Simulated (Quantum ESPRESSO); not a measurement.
# Angle-resolved view of monolayer InCl, part 6 of 7

Wanted: the bands by layer, the work function or ionisation potential, and valence spectra of monolayer InCl.

Quantum ESPRESSO 7.5; DFT, PBEsol, plane waves, ultrasoft GBRV pseudopotentials, scalar-relativistic (the session's first sound run).

So far. Step 2 (The crystal that the slab is cut from): At this level the gap is 1.39 eV on the k-mesh of the self-consistent run, which can miss the band edges.

## (7) Bands by layer (continued)

States with weight above 0.08 nearest the zero at X of the zone, within the window kept, -5.2 to 5.0 eV (levels that the program groups as degenerate share a row):

```
E (eV)  weight, total  weight, top  weight, middle
 -5.13           2.00         0.69            0.62
 -2.44           2.00         0.58            0.84
 -2.23           2.00         0.64            0.73
 -0.01           2.00         0.79            0.42
  2.84           2.00         0.86            0.27
  4.82           2.00         0.77            0.44
```

States with weight above 0.08 nearest the zero at Γ of the zone, within the window kept, -5.2 to 5.0 eV (levels that the program groups as degenerate share a row):

```csv
E (eV),"weight, total","weight, top","weight, middle"
-4.45,1.00,0.32,0.37
-3.38,1.00,0.28,0.45
-3.09,1.00,0.31,0.38
-2.99,1.00,0.31,0.38
-2.60,1.00,0.44,0.12
-2.17,1.00,0.35,0.30
-2.10,1.00,0.35,0.30
-0.18,1.00,0.38,0.23
2.87,1.00,0.40,0.18
3.73,1.00,0.38,0.18
```

States with weight above 0.08 nearest the zero at Y of the zone, within the window kept, -5.2 to 5.0 eV (levels that the program groups as degenerate share a row):

```csv
E (eV),"weight, total","weight, top","weight, middle"
-5.08,2.00,0.69,0.62
-2.44,2.00,0.58,0.85
-2.28,2.00,0.64,0.73
0.00,2.00,0.79,0.42
2.73,2.00,0.87,0.27
4.85,2.00,0.77,0.44
```

States with weight above 0.08 nearest the zero at S of the zone, within the window kept, -5.2 to 5.0 eV (levels that the program groups as degenerate share a row):

| E (eV) | weight, total | weight, top | weight, middle |
| --- | --- | --- | --- |
| -4.17 | 2.00 | 0.62 | 0.77 |
| -3.48 | 2.00 | 0.59 | 0.82 |
| -2.89 | 2.00 | 0.75 | 0.51 |
| -1.00 | 2.00 | 0.82 | 0.36 |
| 4.30 | 2.00 | 0.83 | 0.34 |
| 4.59 | 2.00 | 0.86 | 0.27 |
| 4.90 | 2.00 | 0.77 | 0.47 |

## (8) With spin–orbit coupling: self-consistent run

This step: DFT, PBEsol, plane waves, norm-conserving PseudoDojo pseudopotentials, with spin-orbit coupling (Quantum ESPRESSO 7.5).

Spin–orbit coupling splits and shifts levels of heavy atoms, so the bands are solved again with spinors.

scf.in

```
&control
  calculation = 'scf'
  prefix = 'pes'
  outdir = './tmp'
  pseudo_dir = './pp'
  tprnfor = .true.
/
&system
  ibrav = 0
  nat = 4
  ntyp = 2
  ecutwfc = 70.0
  ecutrho = 280.0
  occupations = 'smearing'
  nbnd = 56
  smearing = 'fd'
  degauss = 0.00147
  noncolin = .true.
  lspinorb = .true.
/
&electrons
  conv_thr = 4e-09
  mixing_beta = 0.3
  electron_maxstep = 120
  mixing_mode = 'local-TF'
/
ATOMIC_SPECIES
In 114.8180 In.upf
Cl 35.4500 Cl.upf
CELL_PARAMETERS angstrom
 4.180565470 0.000000000 0.000000000
 0.000000000 4.111045920 0.000000000
 0.000000000 0.000000000 18.393075700
ATOMIC_POSITIONS crystal
In 0.760806440 0.000000000 0.597089190
Cl 0.255193560 0.500000000 0.555755080
Cl 0.755193560 0.000000000 0.444244920
In 0.260806440 0.500000000 0.402910810
K_POINTS automatic
6 6 1 0 0 0
```

Launch:

```console
> OMP_NUM_THREADS=1 mpirun -n 8 pw.x -nk 4 -in scf.in > scf.out
```

Output:

```text
[banner, memory and clock lines left out]
Program PWSCF v.7.5 starts

          URL

     Message from routine setup:
     using ibrav=0 with symmetry is DISCOURAGED, use correct ibrav instead

     bravais-lattice index     =            0
     lattice parameter (alat)  =       7.9001  a.u.
     unit-cell volume          =    2133.2331 (a.u.)^3
     number of atoms/cell      =            4
     number of atomic types    =            2
     number of electrons       =        40.00
     number of Kohn-Sham states=           56
     kinetic-energy cutoff     =      70.0000  Ry
     charge density cutoff     =     280.0000  Ry
     scf convergence threshold =      4.0E-09
     mixing beta               =       0.3000
     number of iterations used =            8  local-TF  mixing
     Exchange-correlation= PBESOL
                           (   1   4  10   8   0   0   0)
     Non magnetic calculation with spin-orbit

     celldm(1)=   7.900124  celldm(2)=   0.000000  celldm(3)=   0.000000
     celldm(4)=   0.000000  celldm(5)=   0.000000  celldm(6)=   0.000000

     crystal axes: (cart. coord. in units of alat)
               a(1) = (   1.000000   0.000000   0.000000 )
               a(2) = (   0.000000   0.983371   0.000000 )
               a(3) = (   0.000000   0.000000   4.399662 )

     reciprocal axes: (cart. coord. in units 2 pi/alat)
               b(1) = (  1.000000  0.000000  0.000000 )
               b(2) = (  0.000000  1.016910  0.000000 )
               b(3) = (  0.000000  0.000000  0.227290 )

     PseudoPot. # 1 for In read from file:
     ./pp/In.upf
     Pseudo is Norm-conserving + core correction, Zval = 13.0
     Generated using ONCVPSP code by D. R. Hamann
     Using radial grid of 1986 points, 10 beta functions with:
                l(1) =   0
                l(2) =   0
                l(3) =   1
                l(4) =   1
                l(5) =   1
                l(6) =   1
                l(7) =   2
                l(8) =   2
                l(9) =   2
               l(10) =   2

     PseudoPot. # 2 for Cl read from file:
     ./pp/Cl.upf
     Pseudo is Norm-conserving + core correction, Zval =  7.0
     Generated using ONCVPSP code by D. R. Hamann
     Using radial grid of 1028 points, 10 beta functions with:
                l(1) =   0
                l(2) =   0
                l(3) =   1
                l(4) =   1
                l(5) =   1
                l(6) =   1
                l(7) =   2
                l(8) =   2
                l(9) =   2
               l(10) =   2

     atomic species   valence    mass     pseudopotential
     In               13.00   114.81800     In( 1.00)
     Cl                7.00    35.45000     Cl( 1.00)

      4 Sym. Ops. (no inversion) found ( 2 have fractional translation)

   Cartesian axes

     site n.     atom                  positions (alat units)
         1        In     tau(   1) = (   0.7608064   0.0000000   2.6269907  )
         2        Cl     tau(   2) = (   0.2551936   0.4916854   2.4451346  )
         3        Cl     tau(   3) = (   0.7551936   0.0000000   1.9545276  )
         4        In     tau(   4) = (   0.2608064   0.4916854   1.7726714  )

     number of k points=    16  Fermi-Dirac smearing, width (Ry)=  0.0015
                       cart. coord. in units 2pi/alat
        k(    1) = (   0.0000000   0.0000000   0.0000000), wk =   0.0277778
        k(    2) = (   0.0000000   0.1694851   0.0000000), wk =   0.0555556
        k(    3) = (   0.0000000   0.3389701   0.0000000), wk =   0.0555556
        k(    4) = (   0.0000000  -0.5084552   0.0000000), wk =   0.0277778
        k(    5) = (   0.1666667   0.0000000   0.0000000), wk =   0.0555556
        k(    6) = (   0.1666667   0.1694851   0.0000000), wk =   0.1111111
        k(    7) = (   0.1666667   0.3389701   0.0000000), wk =   0.1111111
        k(    8) = (   0.1666667  -0.5084552   0.0000000), wk =   0.0555556
        k(    9) = (   0.3333333   0.0000000   0.0000000), wk =   0.0555556
        k(   10) = (   0.3333333   0.1694851   0.0000000), wk =   0.1111111
        k(   11) = (   0.3333333   0.3389701   0.0000000), wk =   0.1111111
        k(   12) = (   0.3333333  -0.5084552   0.0000000), wk =   0.0555556
        k(   13) = (  -0.5000000   0.0000000   0.0000000), wk =   0.0277778
        k(   14) = (  -0.5000000   0.1694851   0.0000000), wk =   0.0555556
        k(   15) = (  -0.5000000   0.3389701   0.0000000), wk =   0.0555556
        k(   16) = (  -0.5000000  -0.5084552   0.0000000), wk =   0.0277778

     Dense  grid:   168799 G-vectors     FFT dimensions: (  48,  48, 192)

     Initial potential from superposition of free atoms

     starting charge      39.9929, renormalised to      40.0000

     negative rho (up, down):  4.323E-05 0.000E+00
     Starting wfcs are   52 randomized atomic wfcs +    4 random wfcs

     per-process dynamical memory:   198.7 Mb

     Self-consistent Calculation

     iteration #  1     ecut=    70.00 Ry     beta= 0.30
     Davidson diagonalization with overlap
     ethr =  1.00E-02,  avg # of iterations =  5.8

     Threshold (ethr) on eigenvalues was too large:
     Diagonalizing with lowered threshold

     Davidson diagonalization with overlap
     ethr =  2.90E-04,  avg # of iterations =  4.8

     total energy              =    -330.72038834 Ry
     estimated scf accuracy    <       0.11320859 Ry

     iteration #  2     ecut=    70.00 Ry     beta= 0.30
     Davidson diagonalization with overlap
     ethr =  2.83E-04,  avg # of iterations =  1.2

     total energy              =    -330.69133852 Ry
     estimated scf accuracy    <       0.06947018 Ry

     iteration #  3     ecut=    70.00 Ry     beta= 0.30
     Davidson diagonalization with overlap
     ethr =  1.74E-04,  avg # of iterations =  4.2

     total energy              =    -330.70079155 Ry
     estimated scf accuracy    <       0.00692123 Ry

     iteration #  4     ecut=    70.00 Ry     beta= 0.30
     Davidson diagonalization with overlap
     ethr =  1.73E-05,  avg # of iterations =  9.3

     total energy              =    -330.70097602 Ry
     estimated scf accuracy    <       0.00199930 Ry

     iteration #  5     ecut=    70.00 Ry     beta= 0.30
     Davidson diagonalization with overlap
     ethr =  5.00E-06,  avg # of iterations =  3.6

     total energy              =    -330.70092101 Ry
     estimated scf accuracy    <       0.00138592 Ry

     iteration #  6     ecut=    70.00 Ry     beta= 0.30
     Davidson diagonalization with overlap
     ethr =  3.46E-06,  avg # of iterations =  7.3

     total energy              =    -330.70059651 Ry
     estimated scf accuracy    <       0.00087086 Ry

     iteration #  7     ecut=    70.00 Ry     beta= 0.30
     Davidson diagonalization with overlap
     ethr =  2.18E-06,  avg # of iterations =  7.6

     negative rho (up, down):  3.887E-05 0.000E+00

     total energy              =    -330.70071026 Ry
     estimated scf accuracy    <       0.00025011 Ry

     iteration #  8     ecut=    70.00 Ry     beta= 0.30
     Davidson diagonalization with overlap
     ethr =  6.25E-07,  avg # of iterations =  5.3

     negative rho (up, down):  6.424E-04 0.000E+00

     total energy              =    -330.70076304 Ry
     estimated scf accuracy    <       0.00007057 Ry

     iteration #  9     ecut=    70.00 Ry     beta= 0.30
     Davidson diagonalization with overlap
     ethr =  1.76E-07,  avg # of iterations =  6.1

     negative rho (up, down):  1.984E-07 0.000E+00

     total energy              =    -330.70079520 Ry
     estimated scf accuracy    <       0.00004541 Ry

     iteration # 10     ecut=    70.00 Ry     beta= 0.30
     Davidson diagonalization with overlap
     ethr =  1.14E-07,  avg # of iterations =  7.4

     negative rho (up, down):  5.136E-05 0.000E+00

     total energy              =    -330.70080962 Ry
     estimated scf accuracy    <       0.00000704 Ry

     iteration # 11     ecut=    70.00 Ry     beta= 0.30
     Davidson diagonalization with overlap
     ethr =  1.76E-08,  avg # of iterations =  5.6

     negative rho (up, down):  3.566E-06 0.000E+00

     total energy              =    -330.70081088 Ry
     estimated scf accuracy    <       0.00000152 Ry

     iteration # 12     ecut=    70.00 Ry     beta= 0.30
     Davidson diagonalization with overlap
     ethr =  3.80E-09,  avg # of iterations =  5.9

     negative rho (up, down):  1.144E-05 0.000E+00

     total energy              =    -330.70081104 Ry
     estimated scf accuracy    <       0.00000017 Ry

     iteration # 13     ecut=    70.00 Ry     beta= 0.30
     Davidson diagonalization with overlap
     ethr =  4.33E-10,  avg # of iterations =  2.0

     negative rho (up, down):  7.269E-06 0.000E+00

     total energy              =    -330.70081113 Ry
     estimated scf accuracy    <       0.00000010 Ry

     iteration # 14     ecut=    70.00 Ry     beta= 0.30
     Davidson diagonalization with overlap
     ethr =  2.51E-10,  avg # of iterations =  2.1

     negative rho (up, down):  1.080E-06 0.000E+00

     total energy              =    -330.70081113 Ry
     estimated scf accuracy    <          8.9E-09 Ry

     iteration # 15     ecut=    70.00 Ry     beta= 0.30
     Davidson diagonalization with overlap
     ethr =  2.22E-11,  avg # of iterations =  4.2

     End of self-consistent calculation

          k = 0.0000 0.0000 0.0000 ( 21165 PWs)   bands (ev):

   -16.3424 -16.3424 -15.9349 -15.9349 -15.0362 -15.0362 -15.0336 -15.0336
   -15.0308 -15.0308 -14.9001 -14.9001 -14.1883 -14.1883 -14.1867 -14.1867
   -14.1835 -14.1835 -14.1597 -14.1597 -14.1463 -14.1463 -14.0316 -14.0316
    -6.0368  -6.0368  -4.9641  -4.9641  -4.6871  -4.6871  -4.5507  -4.5507
    -4.1785  -4.1785  -3.7773  -3.7773  -3.6604  -3.6604  -1.7621  -1.7621
     1.2733   1.2733   2.1408   2.1408   3.7297   3.7297   4.0875   4.0875
     4.2990   4.2990   4.4541   4.4541   4.8208   4.8208   5.1325   5.1325

          k = 0.0000 0.1695 0.0000 ( 21123 PWs)   bands (ev):

   -16.2834 -16.2832 -15.9267 -15.9263 -15.0356 -15.0356 -15.0313 -15.0312
   -15.0283 -15.0283 -14.9086 -14.9078 -14.1873 -14.1860 -14.1845 -14.1841
   -14.1791 -14.1784 -14.1623 -14.1622 -14.1477 -14.1475 -14.0443 -14.0440
    -6.3085  -6.3075  -5.3072  -5.3069  -4.6257  -4.6243  -4.5492  -4.5418
    -4.3282  -4.3210  -3.7179  -3.7142  -2.7759  -2.7728  -1.7938  -1.7934
     1.5509   1.5511   2.2534   2.2542   3.2549   3.2661   3.6718   3.6897
     4.0265   4.0393   4.1454   4.1714   4.3668   4.3677   4.9523   4.9948

          k = 0.0000 0.3390 0.0000 ( 21111 PWs)   bands (ev):

   -16.1404 -16.1403 -15.9299 -15.9294 -15.0353 -15.0347 -15.0309 -15.0308
   -15.0111 -15.0108 -14.9348 -14.9342 -14.1878 -14.1865 -14.1827 -14.1818
[...]
k = 0.0000-0.5085 0.0000 ( 21088 PWs)   bands (ev):

[...]
k = 0.1667 0.0000 0.0000 ( 21149 PWs)   bands (ev):

[...]
k = 0.1667 0.1695 0.0000 ( 21110 PWs)   bands (ev):

[...]
k = 0.1667 0.3390 0.0000 ( 21109 PWs)   bands (ev):

[...]
k = 0.1667-0.5085 0.0000 ( 21112 PWs)   bands (ev):

[...]
k = 0.3333 0.0000 0.0000 ( 21067 PWs)   bands (ev):

[...]
k = 0.3333 0.1695 0.0000 ( 21105 PWs)   bands (ev):

[...]
k = 0.3333 0.3390 0.0000 ( 21085 PWs)   bands (ev):

[...]
k = 0.3333-0.5085 0.0000 ( 21094 PWs)   bands (ev):

[...]
k =-0.5000 0.0000 0.0000 ( 21082 PWs)   bands (ev):

[...]
k =-0.5000 0.1695 0.0000 ( 21068 PWs)   bands (ev):

[...]
k =-0.5000 0.3390 0.0000 ( 21022 PWs)   bands (ev):

[...]
3.7655   3.7655   4.0114   4.0114   6.1106   6.1107   6.1179   6.1180

          k =-0.5000-0.5085 0.0000 ( 21016 PWs)   bands (ev):

   -16.0509 -16.0509 -16.0502 -16.0502 -15.0258 -15.0258 -15.0247 -15.0247
   -14.8956 -14.8956 -14.8928 -14.8928 -14.1768 -14.1768 -14.1752 -14.1752
   -14.1493 -14.1493 -14.1482 -14.1482 -14.0124 -14.0124 -14.0108 -14.0108
    -5.7588  -5.7588  -5.7581  -5.7581  -5.0681  -5.0681  -5.0680  -5.0680
    -4.4779  -4.4779  -4.4746  -4.4746  -2.5799  -2.5799  -2.5781  -2.5781
     2.6523   2.6523   2.6568   2.6568   2.9926   2.9926   3.0037   3.0037
     3.3395   3.3395   3.3537   3.3537   6.7252   6.7253   6.7258   6.7258

     the Fermi energy is    -0.4080 ev

!    total energy              =    -330.70081112 Ry
     estimated scf accuracy    <          2.8E-09 Ry
     smearing contrib. (-TS)   =       0.00000000 Ry
     internal energy E=F+TS    =    -330.70081112 Ry

     The total energy is F=E-TS. E is the sum of the following terms:
     one-electron contribution =   -1011.43673831 Ry
     hartree contribution      =     521.03892711 Ry
     xc contribution           =     -96.84059131 Ry
     ewald contribution        =     256.53759139 Ry

     convergence has been achieved in  15 iterations

     Forces acting on atoms (cartesian axes, Ry/au):

     atom    1 type  1   force =    -0.00053856   -0.00000000    0.00279230
     atom    2 type  2   force =     0.00053856    0.00000000    0.00106801
     atom    3 type  2   force =     0.00053856    0.00000000   -0.00106801
     atom    4 type  1   force =    -0.00053856    0.00000000   -0.00279230

     Total force =     0.004363     Total SCF correction =     0.000102

     XML data file, charge density, pseudopotentials, collected wavefunctions

                                        0.00s GPU  (     386 calls)
```

Elapsed: 2.5 min, on 8 MPI ranks of Arm Neoverse V2, shared host.

Numbers from this step:

```
free energy       : -4499.4138 eV
Fermi energy      : -0.4080 eV
gap on the k-mesh : 2.709 eV
```

## (9) With spin–orbit coupling: planar potential

pp.x writes the bare plus Hartree potential and average.x takes its planar mean, whose flat part in the vacuum is the vacuum level.

pp.in

```
&inputpp
  prefix = 'pes'
  outdir = './tmp'
  filplot = 'v.dat'
  plot_num = 11
/
```

average.in

```
1
v.dat
1.0
400
3
3.779
```

Launch:

```console
> OMP_NUM_THREADS=1 pp.x -in pp.in > pp.out
> OMP_NUM_THREADS=1 average.x < average.in > average.out
```

Output:

```text
[banner, memory and clock lines left out]
Program POST-PROC v.7.5 starts

          URL

     ./tmp/pes.save/

     IMPORTANT: XC functional enforced from input :
     Exchange-correlation= PBESOL
                           (   1   4  10   8   0   0   0)
     Any further DFT definition will be discarded
     Please, verify this is what you really want

     G-vector sticks info

     Calling punch_plot, plot_num =  11
     Writing data to file  v.dat
     Message from routine chdens:
     namelist plot not found or invalid, exiting
```

Run time: 1.7 s. Hardware: 1 MPI rank.

This step gave:

```yaml
upper_vacuum_level_less_the_lowest_empty_level_kohn_sham_affinity: 2.601 eV
```

From the valence-band maximum. Table of planar mean, electrostatic potential by z:

```csv
z (Å),"planar mean, electrostatic potential (eV)"
0,5.20
1,5.20
2,5.20
3,5.20
4,5.20
5,5.15
6,4.46
7,-3.46
8,-9.31
9,3.45
10,-5.05
11,-8.42
12,3.19
13,5.05
14,5.19
15,5.20
16,5.20
17,5.20
18,5.20
```

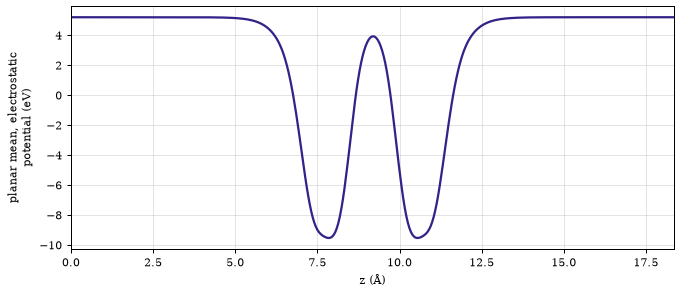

Planar mean, electrostatic potential against z.

(Continued in part 7 of 7.)

[Logs are printed without paths, hosts, clocks, repeated set-up lines and the standing remarks that a program may print on its own settings, such as how far it seeks lower states.]

[Hosts, paths, dates, database ids (printed as entryN), source tags and the programs' standing remarks are cut or masked in the printed files.]

[Maps of the electrostatic potential energy from the unnamed code leave out the sawtooth potential of an applied field or a dipole correction, so their vacuum need not be flat; work functions include it.]
